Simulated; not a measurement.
Single-point calculation of CH4ClNOSi

System: CH4ClNOSi, SMILES N[SiH]1OC1Cl.
Method: RKS wB97X/pcseg-2.

The geometry comes from this level: PBE0-D4/def2-TZVP. Figures and captions count atoms from 1; the log counts them from 0 in places.

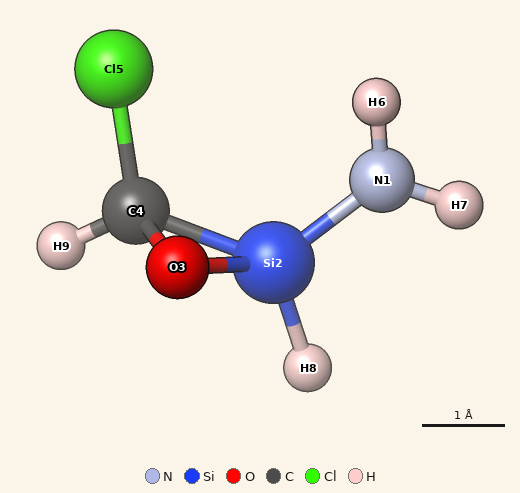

Figure 1. The structure as given in the input (ball-and-stick view, seen at a tilt; atoms are numbered from 1 in the order of the input).

### Input
```yaml
crystal:
  periodic: [false, false, false]
  atoms:
    - {symbol: N, position_ang: [-0.411970, -0.724241, -1.388103]}
    - {symbol: Si, position_ang: [0.264000, -0.610697, 0.144667]}
    - {symbol: O, position_ang: [1.361054, 0.584906, 0.517476]}
    - {symbol: C, position_ang: [0.091687, 0.873406, 1.152773]}
    - {symbol: Cl, position_ang: [-0.736056, 2.292626, 0.472952]}
    - {symbol: H, position_ang: [-0.742779, 0.075782, -1.901031]}
    - {symbol: H, position_ang: [-0.458708, -1.585536, -1.903032]}
    - {symbol: H, position_ang: [0.555411, -1.960069, 0.660183]}
    - {symbol: H, position_ang: [0.165960, 1.007424, 2.227015]}
basis:
  gaussian: {orbitals: pcseg-2, final_grid: {core_spheres: 20, valence_spheres: 16, degree: 47}}
hamiltonian: {xc: {name: wB97X}}
accuracy: high
output: {forces: true}
```

Hardware: 4 threads of Arm Neoverse V1, 23 GiB of memory available, shared host.

Launched with:
```bash
dft run in.yaml --threads 4 --pin off --events-out ev --progress --plain --max-ram 10444MiB
```

### Output
```
Functional definition: wB97X
  name "wB97X"
  cite "Chai & Head-Gordon, J. Chem. Phys. 128, 084106 (2008) doi:10.1063/1.2834918"
  cite "Becke, J. Chem. Phys. 107, 8554 (1997) doi:10.1063/1.475007"
  parameter omega = 0.3/bohr
  parameter cx = 0.157706
  parameter cx1 = 0.726479
  parameter cx2 = 1.04760
  parameter cx3 = -5.70635
  parameter cx4 = 13.2794
  parameter css1 = -4.33879
  parameter css2 = 18.2308
  parameter css3 = -31.7430
  parameter css4 = 17.2901
  parameter cos1 = 2.37031
  parameter cos2 = -11.3995
  parameter cos3 = 6.58405
  parameter cos4 = -3.78132
  # The coefficients of nought are those of the uniform gas.
  exchange = spin_sum(e_x_unif_sr(omega)*poly(b97_u_x, 1 - cx, cx1, cx2, cx3, cx4)) + cx*exact_x_sr(omega)
      + exact_x_lr(omega)
  correlation = spin_sum(e_c_pw_same_spin*poly(b97_u_same, 1, css1, css2, css3, css4))
      + integral(e_c_pw_opposite_spin*poly(b97_u_opposite, 1, cos1, cos2, cos3, cos4))
3900 factors; integrals over basis functions are off by at most 5.1e-8 eV
461 factors; integrals over basis functions are off by at most 2.1e-9 eV
mean field evaluation 1: about -25034.2666 eV, gradient 6.4e1 eV
mean field evaluation 2: about -25033.2362 eV, gradient 6.9e1 eV
mean field evaluation 4: about -25041.4685 eV, gradient 3.5e0 eV
mean field evaluation 8: about -25041.6381 eV, gradient 2.1e-1 eV
mean field evaluation 16: about -25041.6383 eV, gradient 2.2e-4 eV
mean field -25041.63828719 eV, -920.2632332222 hartree, gradient 3.8e-8 eV, S^2 0.000000; 0 other end points of the search recorded, 0 dependent functions left out
the calculation of the forces begins
reference -25041.63828356 eV, -920.2632330889 hartree; 28, 28 occupied and 186, 186 virtual orbitals, 3900 factors
Total energy: -25041.63828356 eV, -920.2632330889 hartree
Atom 0 at    -0.411970    -0.724241    -1.388103 Å, force    -0.014451    -0.004524    -0.026618 eV/Å
Atom 1 at     0.264000    -0.610697     0.144667 Å, force     0.116004     0.055636     0.087385 eV/Å
Atom 2 at     1.361054     0.584906     0.517476 Å, force    -0.074252    -0.042571    -0.033127 eV/Å
Atom 3 at     0.091687     0.873406     1.152773 Å, force    -0.035680    -0.090121     0.055048 eV/Å
Atom 4 at    -0.736056     2.292626     0.472952 Å, force     0.022282     0.003316    -0.004178 eV/Å
Atom 5 at    -0.742779     0.075782    -1.901031 Å, force     0.022125    -0.070503     0.018394 eV/Å
Atom 6 at    -0.458708    -1.585536    -1.903032 Å, force    -0.011615     0.080462     0.023734 eV/Å
Atom 7 at     0.555411    -1.960069     0.660183 Å, force    -0.032454     0.085297    -0.020923 eV/Å
Atom 8 at     0.165960     1.007424     2.227015 Å, force     0.008041    -0.016992    -0.099715 eV/Å
Dipole moment:    -0.231189    -0.662511    -0.233878 e Å
```

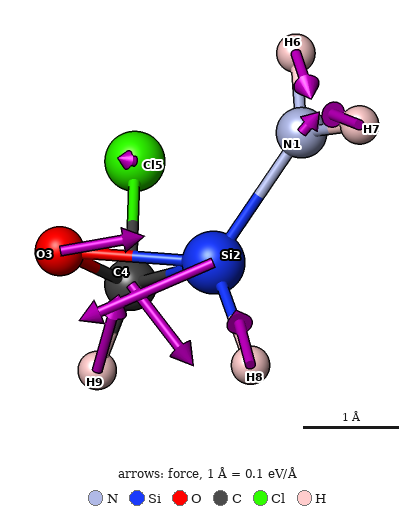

Figure 2. Forces on the atoms as pink arrows (ball-and-stick view, seen at a tilt; atoms are numbered from 1 in the order of the input). The largest act on Si2 (0.16 eV/Å); C4 (0.11 eV/Å); H9 (0.10 eV/Å); H8 (0.09 eV/Å), among others. The geometry is not a stationary point of this energy.

### Summary

| quantity | value |
| --- | --- |
| outcome | converged |
| total energy | −25041.6383 eV |
| SCF solution under orbital rotations | stable |
| largest force (length of the vector) | 0.156 eV/Å |
| dipole moment | 3.55 D |
| wall time | 18 s (CPU time 64 s) |
| peak memory | 1.4 GiB |
